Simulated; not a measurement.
# The self-interstitial Mg_i (8-fold void) in MgO (Fm-3m) at charge −1

Wanted: the geometry of Mg_i (8-fold void) at charge −1 in MgO (Fm-3m), and the states that it brings. We take a cell of 54 host atoms with 1 Mg put in.

Calculated with an electronic-structure code; plane-wave PAW DFT, PBEsol; relaxation and single points of a defect supercell at fixed charge in a uniform background.

### 1. Set-up

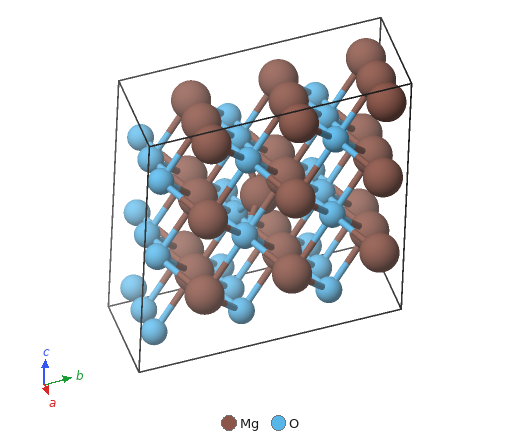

The cell as given, slightly off an axis (magnesium brown, oxygen blue). Bonds to atoms that aren't drawn are left out.

The cell holds 55 atoms: 28 Mg and 27 O. Its edges and angles: a = 8.941 Å, b = 8.941 Å, c = 8.941 Å, α = 60.0°, β = 60.0°, γ = 60.0°. It derives from MgO (space group Fm-3m). Nearest the centre at fractional (0.250, 0.250, 0.917): Mg55 at 0.00 Å, Mg25 at 1.83 Å, O2 at 1.83 Å, Mg7 at 1.83 Å, O24 at 1.83 Å, O12 at 1.83 Å, Mg19 at 1.83 Å, Mg29 at 1.83 Å. The cell carries charge −1.

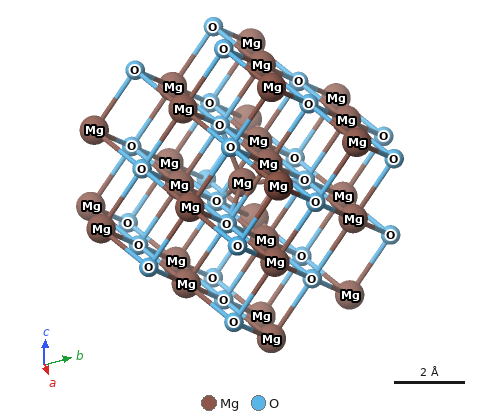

The atoms within 5 Å of the centre.

As a file:

```xyz
55
Lattice="0.0000 6.3223 6.3223 6.3223 0.0000 6.3223 6.3223 6.3223 0.0000" Properties=species:S:1:pos:R:3 pbc="T T T"
Mg    0.0000    0.0000    0.0000
O     2.1074    2.1074    2.1074
Mg    2.1074    2.1074    0.0000
O     4.2149    4.2149    2.1074
Mg    4.2149    4.2149    0.0000
O     6.3223    6.3223    2.1074
Mg    2.1074    0.0000    2.1074
O     4.2149    2.1074    4.2149
Mg    4.2149    2.1074    2.1074
O     6.3223    4.2149    4.2149
Mg    6.3223    4.2149    2.1074
O     8.4297    6.3223    4.2149
Mg    4.2149    0.0000    4.2149
O     6.3223    2.1074    6.3223
Mg    6.3223    2.1074    4.2149
O     8.4297    4.2149    6.3223
Mg    8.4297    4.2149    4.2149
O    10.5372    6.3223    6.3223
Mg    0.0000    2.1074    2.1074
O     2.1074    4.2149    4.2149
Mg    2.1074    4.2149    2.1074
O     4.2149    6.3223    4.2149
Mg    4.2149    6.3223    2.1074
O     6.3223    8.4297    4.2149
Mg    2.1074    2.1074    4.2149
O     4.2149    4.2149    6.3223
Mg    4.2149    4.2149    4.2149
O     6.3223    6.3223    6.3223
Mg    6.3223    6.3223    4.2149
O     8.4297    8.4297    6.3223
Mg    4.2149    2.1074    6.3223
O     6.3223    4.2149    8.4297
Mg    6.3223    4.2149    6.3223
O     8.4297    6.3223    8.4297
Mg    8.4297    6.3223    6.3223
O    10.5372    8.4297    8.4297
Mg    0.0000    4.2149    4.2149
O     2.1074    6.3223    6.3223
Mg    2.1074    6.3223    4.2149
O     4.2149    8.4297    6.3223
Mg    4.2149    8.4297    4.2149
O     6.3223   10.5372    6.3223
Mg    2.1074    4.2149    6.3223
O     4.2149    6.3223    8.4297
Mg    4.2149    6.3223    6.3223
O     6.3223    8.4297    8.4297
Mg    6.3223    8.4297    6.3223
O     8.4297   10.5372    8.4297
Mg    4.2149    4.2149    8.4297
O     6.3223    6.3223   10.5372
Mg    6.3223    6.3223    8.4297
O     8.4297    8.4297   10.5372
Mg    8.4297    8.4297    8.4297
O    10.5372   10.5372   10.5372
Mg    7.3760    7.3760    3.1611
```

Known beforehand: the electronic dielectric constant, 3.24, and the static one, 10.37, from a response run on this crystal (DFPT, PBEsol) at that run's own cell.

The cell's shortest repeat is 8.9 Å.

The run is spin-polarised, with the moment locked to 1 μB.

### 2. Relaxing the atoms, PBEsol

Each atom starts 0.05 Å or so off its site in a random direction: a symmetric start keeps its symmetry, and would miss off-centre moves and Jahn–Teller distortions. Forces are taken at the zone centre alone. The cell holds 1 electron more than the neutral one, with a uniform background that keeps it neutral on the whole. The electron count is odd, so at least one spin is unpaired; this run locks the moment at 1 μB.

Input file qm1_M1.relax_smeared/input.yaml:

```yaml
crystal:
  lattice:
    - [0.0, 2.10743285, 2.10743285]
    - [2.10743285, 0.0, 2.10743285]
    - [2.10743285, 2.10743285, 0.0]
  atoms:
    - { symbol: Mg, position: [0.0, 0.0, 0.0] }
    - { symbol: O, position: [0.5, 0.5, 0.5] }
  supercell: [3, 3, 3]
  defects: [{ interstitial: { symbol: Mg, position: [0.25, 0.25, 0.916667] } }]
total_charge: -1
basis:
  ecutwfc: 420
  xc_grid: 2
hamiltonian:
  xc: pbesol
  pseudopotentials: { kind: paw, paw: { folder: soft_1 }, xc_functional: pbe }
kpoints:
  mp_grid: { grid: [1, 1, 1] }
magnetization:
  spin_polarized: true
  initial_magnetization: 1
  spin_locking: { lock_magnetization: hard }
scf:
  occupations: { method: fermi_dirac, width: 0.01 }
  max_iter: 80
output:
  forces: true
  charged_corrections: { epsilon: 3.24, static_epsilon: 10.37 }
relax:
  f_tol: 0.01
  max_steps: 80
  random_displacement: { amplitude: 0.05, seed: 1103 }
checkpoint:
  write: "../qm1_M1.relax_smeared.run"
  compress: false
  write_wavefunctions: true
  write_every: 100000
```

Launch:

```console
dft run input.yaml --threads 4 --pin off --max-ram 7536MiB --backend cpu --events-out ev --progress --plain --runs-dir out
```

Numbers of over 12 decimals in the logs are rounded to 6 here.

Output:

```text
[... repeated set-up lines and file paths are left out, and long positions are rounded to six places ...]
Engine: dft, aarch64-unknown-linux-gnu
Pseudopotentials: kind: paw
Pseudopotential: Mg, paw, valence charge 10, recommended cutoff 420 eV (normal), soft_1/Mg.paw
Pseudopotential: O, paw, valence charge 6, recommended cutoff 420 eV (normal), soft_1/O.paw
Functional definition: PBEsol
  exchange = pbesol_x
  correlation = pbesol_c
Crystal: 55 atoms, lattice volume = 505.423 Å³
Basis set: ecut = 420 eV, 9841 PW (Γ), exchange–correlation on 120×120×120 points (8 copies of the dense FFT grid, shifted against one another)
Bands: 277, of which v1, the nominal top of the filled ones, is band 222 counted from 1 (221 counted from 0)
Symmetry: 1 space group operations
k-points: 1
Non-local potential: Mg, projectors of the file, l = 0: 3, l = 1: 2, l = 2: 1
Non-local potential: O, projectors of the file, l = 0: 2, l = 1: 2, l = 2: 1
PAW form: soft (Blöchl's): semilocal exchange-correlation on the pseudo side does not see the compensation charge
PAW frozen core: Mg, regenerated for the run's functional, and the local potential with it (the file was generated under x = pbe(κ = 0.804, μ = 0.219515), c = pbe(β = 0.066725))
PAW frozen core: O, regenerated for the run's functional, and the local potential with it (the file was generated under x = pbe(κ = 0.804, μ = 0.219515), c = pbe(β = 0.066725))
PAW one-centre angular grid: Mg, 110 points (default); XC on 64 Gauss nodes
PAW one-centre angular grid: O, 110 points (default); XC on 64 Gauss nodes
Initial density: superposition of atomic densities (chi_scale 0.1, normalization cell, long waves kept (reshape's long-wave potential 0.24 eV rms))
Starting moments: Σ|m| = 1 μB on 55 of 55 sites
Initial wavefunctions: pseudopotential atomic-orbital guess
Functional: x = pbesol(κ = 0.804, μ = 0.123457), c = pbesol(β = 0.046)
SCF iter   1: F=—  HF=-68726.665860 eV  |F-HF|=—  |Δ(HF+E_count)|=         —  Δρ=3.50e-2 (↑3.25e-2 ↓3.50e-2)  dr2=1.51e1  dr2_m=6.87e-2  M=1.000 μB ∫|m|=1.013 μB  β_m=0.30  ethr=3.10e-3  ⟨swp⟩=6.0  Hψ=2172  notcnv=0
preconditioner: auto → Resta (q_TF=auto, 2.669 Å⁻¹)  ε∞=3.6  [insulator: Δε(μ)=0.260 eV  Ē_g=14.963 eV  σ=0.010 eV  W_gap=1.00  n_scr=168 (ndim 8)  ℏωp=24.0 eV  f_vac=0.000  D(μ)=0.00/eV (n_scr^D=0)  ε∞_Penn≈3.6]
spin=Collinear: Resta preconditioning applied to the charge; magnetization (m = ρ↑ − ρ↓) channel mixes plain (no charge-response kernel on spin).
SCF iter   2: F=—  HF=-68725.445879 eV  |F-HF|=—  |Δ(HF+E_count)|=    1.22e0  Δρ=2.39e-2 (↑2.19e-2 ↓2.39e-2)  dr2=7.00e0  dr2_m=3.10e-2  M=1.000 μB ∫|m|=1.020 μB  β_m=0.58  ethr=3.10e-3  ⟨swp⟩=2.0  Hψ=653  notcnv=0  defer=96
SCF iter   3: F=—  HF=-68725.748316 eV  |F-HF|=—  |Δ(HF+E_count)|=   3.02e-1  Δρ=4.98e-3 (↑4.98e-3 ↓4.95e-3)  dr2=3.24e-1  dr2_m=2.53e-3  M=1.000 μB ∫|m|=1.061 μB  β_m=0.67  ethr=1.58e-3  ⟨swp⟩=4.0  Hψ=880  notcnv=0  defer=96
SCF iter   4: F=—  HF=-68725.833364 eV  |F-HF|=—  |Δ(HF+E_count)|=   8.50e-2  Δρ=1.62e-3 (↑1.62e-3 ↓1.53e-3)  dr2=4.06e-2  dr2_m=2.97e-4  M=1.000 μB ∫|m|=1.078 μB  β_m=0.68  ethr=7.30e-5  ⟨swp⟩=2.0  Hψ=868  notcnv=0  defer=96
SCF iter   5: F=—  HF=-68725.835722 eV  |F-HF|=—  |Δ(HF+E_count)|=   2.36e-3  Δρ=6.07e-4 (↑6.07e-4 ↓5.40e-4)  dr2=5.36e-3  dr2_m=1.25e-4  M=1.000 μB ∫|m|=1.084 μB  β_m=0.68  ethr=9.16e-6  ⟨swp⟩=2.5  Hψ=695  notcnv=0  defer=96
SCF iter   6: F=—  HF=-68725.836164 eV  |F-HF|=—  |Δ(HF+E_count)|=   4.42e-4  Δρ=2.14e-4 (↑2.14e-4 ↓1.84e-4)  dr2=4.87e-4  dr2_m=1.11e-5  M=1.000 μB ∫|m|=1.085 μB  β_m=0.74  ethr=1.21e-6  ⟨swp⟩=2.0  Hψ=692  notcnv=0  defer=96
SCF iter   7: F=—  HF=-68725.835703 eV  |F-HF|=—  |Δ(HF+E_count)|=   4.61e-4  Δρ=9.17e-5 (↑9.17e-5 ↓6.93e-5)  dr2=1.10e-4  dr2_m=2.34e-6  M=1.000 μB ∫|m|=1.085 μB  β_m=0.66  ethr=1.10e-7  ⟨swp⟩=2.0  Hψ=677  notcnv=0  defer=96
SCF iter   8: F=—  HF=-68725.835697 eV  |F-HF|=—  |Δ(HF+E_count)|=   5.68e-6  Δρ=3.05e-5 (↑3.05e-5 ↓2.27e-5)  dr2=1.03e-5  dr2_m=5.80e-7  M=1.000 μB ∫|m|=1.085 μB  β_m=0.71  ethr=2.47e-8  ⟨swp⟩=2.0  Hψ=677  notcnv=0  defer=96
SCF iter   9: F=—  HF=-68725.835699 eV  |F-HF|=—  |Δ(HF+E_count)|=   2.23e-6  Δρ=1.35e-5 (↑1.35e-5 ↓8.11e-6)  dr2=1.93e-6  dr2_m=1.43e-7  M=1.000 μB ∫|m|=1.085 μB  β_m=0.68  ethr=5.64e-10  ⟨swp⟩=4.0  Hψ=1771  notcnv=0
SCF iter  10: F=—  HF=-68725.835699 eV  |F-HF|=—  |Δ(HF+E_count)|=   1.03e-7  Δρ=5.59e-6 (↑5.59e-6 ↓4.31e-6)  dr2=3.87e-7  dr2_m=2.48e-8  M=1.000 μB ∫|m|=1.085 μB  β_m=0.67  ethr=4.36e-10  ⟨swp⟩=3.0  Hψ=1392  notcnv=0
SCF iter  11: F=-68725.835699 eV  HF=-68725.835699 eV  |F-HF|=2.72e-8  |Δ(HF+E_count)|=   2.25e-8  Δρ=2.27e-6 (↑2.27e-6 ↓1.29e-6)  dr2=5.64e-8  dr2_m=4.72e-9  M=1.000 μB ∫|m|=1.085 μB  ethr=8.73e-11  ⟨swp⟩=3.0  Hψ=1180  notcnv=0
SCF 1 converged in 11 iterations: F = -68725.835699 eV  dr2 = 5.64e-8
  greatest PAW one-centre occupation: 1.003 electrons in one spin orbital (limit 2), on the Mg atom at site 54 (counted from 0), in its partial waves of l = 1
relax step   1: F+E_penalty+E_count = -68725.83569924 eV  Δ(F+E_penalty+E_count) = +0.000e0 eV  max|allowed force component| = 6.302e0 eV/Å  Δτ_max = 0.0000 Å  (11 SCF iters, dr2 threshold 2.50e-6 eV, accepted)
[... the SCF cycles and remarks between the steps are left out from here to the last step ...]
relax step   2: F+E_penalty+E_count = -68730.69132545 eV  Δ(F+E_penalty+E_count) = -4.856e0 eV  max|allowed force component| = 3.723e0 eV/Å  Δτ_max = 0.1685 Å  (5 SCF iters, dr2 threshold 1.00e-4 eV, accepted)
relax step   3: F+E_penalty+E_count = -68733.22883977 eV  Δ(F+E_penalty+E_count) = -2.538e0 eV  max|allowed force component| = 2.052e0 eV/Å  Δτ_max = 0.2000 Å  (6 SCF iters, dr2 threshold 1.00e-4 eV, accepted)
relax step   4: F+E_penalty+E_count = -68734.01687389 eV  Δ(F+E_penalty+E_count) = -7.880e-1 eV  max|allowed force component| = 7.888e-1 eV/Å  Δτ_max = 0.2000 Å  (6 SCF iters, dr2 threshold 1.00e-4 eV, accepted)
relax step   5: F+E_penalty+E_count = -68734.23428885 eV  Δ(F+E_penalty+E_count) = -2.174e-1 eV  max|allowed force component| = 4.973e-1 eV/Å  Δτ_max = 0.2000 Å  (7 SCF iters, dr2 threshold 9.20e-5 eV, accepted)
relax step   6: F+E_penalty+E_count = -68734.31231168 eV  Δ(F+E_penalty+E_count) = -7.802e-2 eV  max|allowed force component| = 6.385e-1 eV/Å  Δτ_max = 0.2000 Å  (7 SCF iters, dr2 threshold 3.66e-5 eV, accepted)
relax step   7: F+E_penalty+E_count = -68734.39209064 eV  Δ(F+E_penalty+E_count) = -7.978e-2 eV  max|allowed force component| = 2.725e-1 eV/Å  Δτ_max = 0.0506 Å  (5 SCF iters, dr2 threshold 1.00e-4 eV, accepted)
relax step   8: F+E_penalty+E_count = -68734.46413533 eV  Δ(F+E_penalty+E_count) = -7.204e-2 eV  max|allowed force component| = 2.752e-1 eV/Å  Δτ_max = 0.2000 Å  (7 SCF iters, dr2 threshold 1.35e-5 eV, accepted)
relax step   9: F+E_penalty+E_count = -68734.44655957 eV  Δ(F+E_penalty+E_count) = +1.758e-2 eV  max|allowed force component| = 3.234e-1 eV/Å  Δτ_max = 0.1850 Å  (7 SCF iters, dr2 threshold 1.38e-5 eV, rejected (line search))
relax step  10: F+E_penalty+E_count = -68734.50451740 eV  Δ(F+E_penalty+E_count) = -4.038e-2 eV  max|allowed force component| = 3.564e-2 eV/Å  Δτ_max = 0.0685 Å  (9 SCF iters, accepted)
relax step  11: F+E_penalty+E_count = -68734.50679089 eV  Δ(F+E_penalty+E_count) = -2.273e-3 eV  max|allowed force component| = 1.341e-2 eV/Å  Δτ_max = 0.0194 Å  (8 SCF iters, accepted)
SCF iter   1: F=—  HF=-68734.507594 eV  |F-HF|=—  |Δ(HF+E_count)|=         —  Δρ=1.17e-4 (↑1.17e-4 ↓9.41e-5)  dr2=1.52e-4  dr2_m=5.02e-6  M=1.000 μB ∫|m|=1.120 μB  β_m=0.30  ethr=6.71e-7  ⟨swp⟩=5.0  Hψ=1136  notcnv=0  defer=94
SCF iter   2: F=—  HF=-68734.507593 eV  |F-HF|=—  |Δ(HF+E_count)|=   1.20e-6  Δρ=8.03e-5 (↑8.03e-5 ↓6.67e-5)  dr2=7.00e-5  dr2_m=2.46e-6  M=1.000 μB ∫|m|=1.120 μB  β_m=0.60  ethr=3.44e-8  ⟨swp⟩=1.5  Hψ=639  notcnv=0  defer=94
SCF iter   3: F=—  HF=-68734.506919 eV  |F-HF|=—  |Δ(HF+E_count)|=   6.74e-4  Δρ=1.92e-5 (↑1.92e-5 ↓1.66e-5)  dr2=5.36e-6  dr2_m=7.23e-8  M=1.000 μB ∫|m|=1.120 μB  β_m=0.59  ethr=1.58e-8  ⟨swp⟩=2.0  Hψ=825  notcnv=0  defer=94
SCF iter   4: F=—  HF=-68734.506919 eV  |F-HF|=—  |Δ(HF+E_count)|=   6.48e-7  Δρ=3.85e-6 (↑3.85e-6 ↓3.83e-6)  dr2=2.28e-7  dr2_m=3.79e-9  M=1.000 μB ∫|m|=1.120 μB  β_m=0.75  ethr=1.21e-9  ⟨swp⟩=2.0  Hψ=707  notcnv=0  defer=94
SCF iter   5: F=-68734.506919 eV  HF=-68734.506919 eV  |F-HF|=1.52e-8  |Δ(HF+E_count)|=   2.20e-8  Δρ=1.37e-6 (↑1.31e-6 ↓1.37e-6)  dr2=2.57e-8  dr2_m=3.81e-10  M=1.000 μB ∫|m|=1.120 μB  ethr=2.26e-11  ⟨swp⟩=3.5  Hψ=1449  notcnv=0
SCF 12 converged in 5 iterations: F = -68734.506919 eV  dr2 = 2.57e-8
relax step  12: F+E_penalty+E_count = -68734.50691876 eV  Δ(F+E_penalty+E_count) = -1.279e-4 eV  max|allowed force component| = 2.398e-3 eV/Å  Δτ_max = 0.0039 Å  (5 SCF iters, accepted)
NSCF: frozen V_eff on 1 k-points
the band table was solved once a step of the walk had ended and its energy, with any forces and stress, was formed, with the checks that follow a solve (2077 applications of the Hamiltonian). They found nothing against the state; [...]
SCF converged after 5 iterations
Magnetization: 1.0000 μB (222.0000 up, 221.0000 down)
Absolute magnetization: 1.1123 μB (∫|ρ↑−ρ↓|, with the PAW one-centre terms)
Spin contamination: 0.0047 ħ² per cell (⟨S²⟩ above its minimum at these occupations)
Per-site moments (μB) at R_I (Å): [(0.00220189, 0.802878), (0.00428197, 0.881292), (0.00351737, 0.861257), [... 52 left out ...]
Free energy (F): -68734.506919 eV
Harris-Foulkes:  -68734.506919 eV  (|F-HF|=1.52e-8)
Internal energy: -68734.506919 eV  (E = F + TS)
E sigma→0 (E₀):  -68734.506919 eV
Fermi energy:    14.136879 (↑ 14.460210, ↓ 13.484312) eV
--- Per-component energies (eV) ---
  E_band       = -8069.560710
  E_kinetic    = 6685.209335
  E_local      = -47041.373555  (includes V_loc(G=0)·N_el)
  E_nonlocal   = 6891.418267
  E_hartree    = 15613.950102
  E_xc         = -2734.650040
  E_vxc        = -3523.608620  (∫ρ·V_xc dr)
  E_paw        = -12334.553639  (= ΣΔE_a)
  E_vpaw       = -2309.123555  (= ΣTr[D̂ρ^β])
  E_aug_tail   = 0.018158  (compensation charges beyond the density's cutoff)
  E_ewald      = -35817.126465
  E_core_change = 2.600919  (= ΣΔE_core)
  E_smearing   = -0.000000  (= −TS)
  E_closure    = 0.000000  (closes the sum)
  E_deformation_potential = -18.722490  (in the stress; not in F)
  Σ components = -68734.506919   (vs F -68734.506919, Δ=0.00e0)
--- Forces (eV/Å), atoms counted from 1 ---
  atom   1  Mg     0.00021893     0.00034469     0.00008263
  atom   2  O      0.00105974    -0.00015589    -0.00087340
  [... 3 atoms left out ...]
  atom   6  O      0.00054776     0.00187605     0.00030351
  atom   7  Mg     0.00081300    -0.00089623    -0.00102381
  [... 1 atom left out ...]
  atom   9  Mg    -0.00012785    -0.00028527     0.00029284
  [... 2 atoms left out ...]
  atom  12  O     -0.00043385    -0.00193617    -0.00003970
  [... 6 atoms left out ...]
  atom  19  Mg    -0.00026487     0.00028198     0.00030796
  [... 4 atoms left out ...]
  atom  24  O     -0.00239901     0.00162688    -0.00116668
  atom  25  Mg    -0.00147735    -0.00105045     0.00012937
  [... 3 atoms left out ...]
  atom  29  Mg    -0.00116474     0.00014388    -0.00064695
  [... 25 atoms left out ...]
  atom  55  Mg     0.00115903     0.00031155     0.00238348
  max |Σ_I F_I| component: 4.04e-5 eV/Å
--- Charged-cell corrections in eV (Makov–Payne, q = -1.000 e, ε = 10.370) ---
  F (periodic)     = -68734.506919  (uncorrected; the corrections below are reported, never added to it)
  E_corr1          = +0.251747  (monopole, q²α_M/2εL)
  F Makov-Payne    = -68734.255172  (F + E_corr1; no measured alignment; for a localised charge, not one spread in a band: unchecked)
  no potential alignment in this run, which stands beside a crystal: run the host's input off dft write-host-input, and read the two finished runs by dft place-levels (neither reads a slab, a wire or a sheet, whose cell leaves a vacuum)
--- Band table (eV) ---
  k-point 0 ↑: bands = ["-63.9248", "-63.9230", "-63.9216", "-63.8236", [... 269 left out ...] "20.5916", "20.5919", "20.7225", "20.7233"]
  k-point 0 ↓: bands = ["-63.9238", "-63.9221", "-63.9207", "-63.8227", [... 269 left out ...] "20.6418", "20.6421", "20.7352", "20.7510"]
--- Relaxed structure (12 steps of the walk, 11 accepted, 0 SCFs on fresh bases) ---
  F+E_penalty+E_count = -68734.50691876 eV   max|allowed force component| = 2.398e-3 eV/Å
  atoms:
    - { symbol: Mg, position: [-0.005468, -0.005341, 0.006924] }
    - { symbol: O, position: [0.172627, 0.172697, 0.148514] }
    [... 3 atoms left out ...]
    - { symbol: O, position: [0.148416, 0.148552, 0.858031] }
    - { symbol: Mg, position: [-0.032667, 0.339491, 0.020264] }
    [... 1 atom left out ...]
    - { symbol: Mg, position: [-0.003527, 0.334425, 0.339106] }
    [... 2 atoms left out ...]
    - { symbol: O, position: [0.148496, 0.511490, 0.858073] }
    [... 6 atoms left out ...]
    - { symbol: Mg, position: [0.339362, -0.032566, 0.020269] }
    [... 4 atoms left out ...]
    - { symbol: O, position: [0.511397, 0.148657, 0.857989] }
    - { symbol: Mg, position: [0.339365, 0.339510, 0.020244] }
    [... 3 atoms left out ...]
    - { symbol: Mg, position: [0.376788, 0.376944, 0.535929] }
    [... 25 atoms left out ...]
    - { symbol: Mg, position: [0.275450, 0.275561, 0.839913] }
```

The job ended after 84 s (4 threads of Arm Neoverse V1, shared host; peak memory 1.1 GiB; 5.3 min of CPU time).

The steps of the relaxation:

| step | energy less that of the first step (eV) | largest force component (eV/Å) |
| --- | --- | --- |
| 1 | 0.0000 | 6.3023 |
| 2 | -4.8556 | 3.7227 |
| 3 | -7.3931 | 2.0515 |
| 4 | -8.1812 | 0.7888 |
| 5 | -8.3986 | 0.4973 |
| 6 | -8.4766 | 0.6385 |
| 7 | -8.5564 | 0.2725 |
| 8 | -8.6284 | 0.2752 |
| 9 | -8.6109 | 0.3234 |
| 10 | -8.6688 | 0.0356 |
| 11 | -8.6711 | 0.0134 |
| 12 | -8.6712 | 0.0024 |

Relaxation step 9 was tried and not accepted.

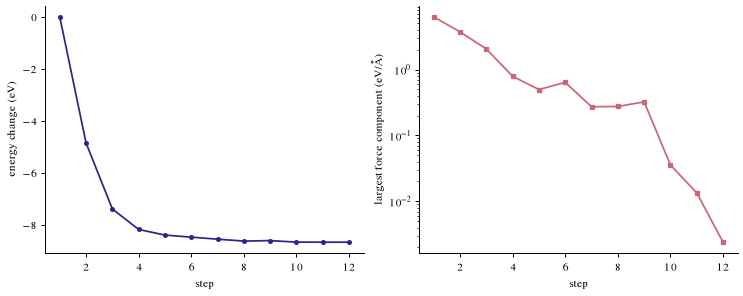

Energy and largest force along the relaxation.

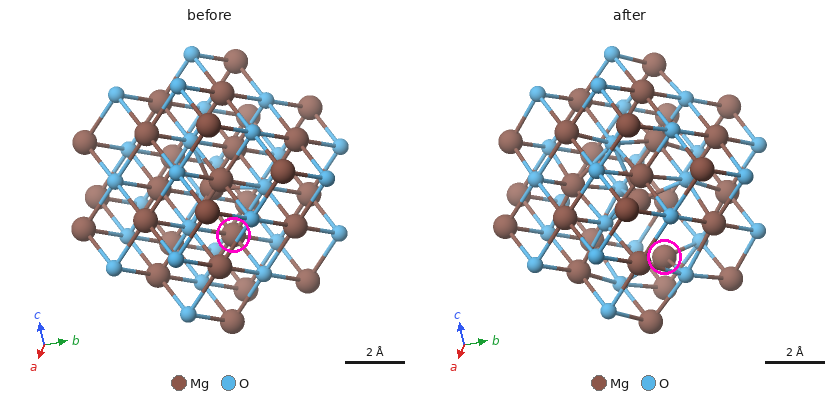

Before and after: the atoms that start within 5 Å of the centre. Mg29, which moves most, is ringed if it is among them.

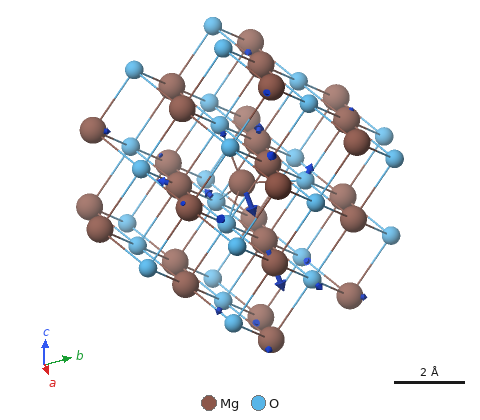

Displacements in the relaxation from the typed sites near the centre, exaggerated, the mean shift taken out; the longest in the cell stands for 0.96 Å.

The atoms that moved most (Å, from the sites as typed, ahead of the random displacement, the mean shift of all atoms taken out):

```
atom      dx      dy      dz  length
Mg29  -0.553  -0.554   0.553   0.959
Mg55  -0.326  -0.326   0.326   0.564
Mg19  -0.080   0.165  -0.165   0.246
 Mg7   0.165  -0.080  -0.165   0.246
Mg25   0.165   0.164   0.080   0.246
  O6   0.039   0.039  -0.227   0.234
 O12   0.227   0.040  -0.039   0.233
 O24   0.040   0.226  -0.039   0.233
```

The largest force component ends at 0.0024 eV/Å, within the tolerance of 0.01 eV/Å. The energy fell by 8.67 eV, counted from the randomly displaced start.

Neighbours of Mg55 at the end:

| atom | distance (Å) |
| --- | --- |
| O6 | 1.878 |
| O24 | 1.878 |
| O12 | 1.878 |
| Mg29 | 2.219 |
| O2 | 2.253 |
| Mg7 | 2.328 |
| Mg19 | 2.328 |
| Mg25 | 2.329 |

(Continued in part 2 of 2.)

[Logs are printed without paths, hosts, clocks, repeated set-up lines and the standing remarks that a program may print on its own settings, such as how far it seeks lower states.]

[Hosts, paths, dates, database ids (printed as entryN), source tags and the programs' standing remarks are cut or masked in the printed files.]

[A defect's name tells the site on which it was built; relaxed atoms can leave that site.]

[For some hosts the program warned that the k-mesh of the response run may be too coarse for force constants and the static dielectric constant; such warnings are not shown here.]
